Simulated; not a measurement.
# LiH: from ε₂ to the dielectric constant ε∞

LiH (space group Fm3̄m, No. 225); a = 4.074 Å. The response was computed with PBE, for independent particles, on a mesh of 6 × 6 × 6 k-points, with Gaussian lines of 0.25 eV full width.

By the Kramers–Kronig relation, ε₂ at all energies fixes ε₁ at zero, which with the ions held still is ε∞.

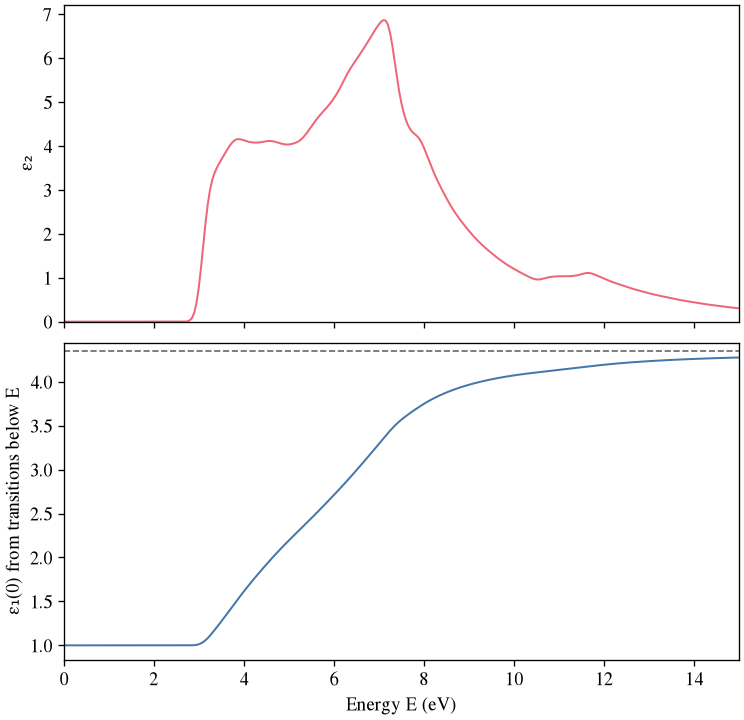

The lower curve adds up the transitions by ε₁(0) = 1 + (2/π) ∫ ε₂(E)/E dE, from zero to the energy on the axis. The dashed line marks where the run's own curve of ε₁ starts, 4.35. Half of what exceeds 1 is reached at 5.9 eV; transitions above 8 eV add 0.60. The integral ends at 4.28, so a small part comes from transitions beyond the plot. Weighted with E instead of 1/E, the same integral counts electrons: up to 15 eV it comes to 1.7 electrons for each LiH.

Without local fields ε∞ as a rule comes out larger than with them. The attraction between electron and hole is left out; it would move strength to lower energies. PBE as a rule gives too small a gap, and with it too large a dielectric constant.

Cost of the run (SCF and optical response, PBE, LiH, 2 atoms, k-mesh 9×9×9, cutoff 420 eV, dense mesh 6×6×6): 0.79 s of wall time on 4 threads of Arm Neoverse V2, shared host.
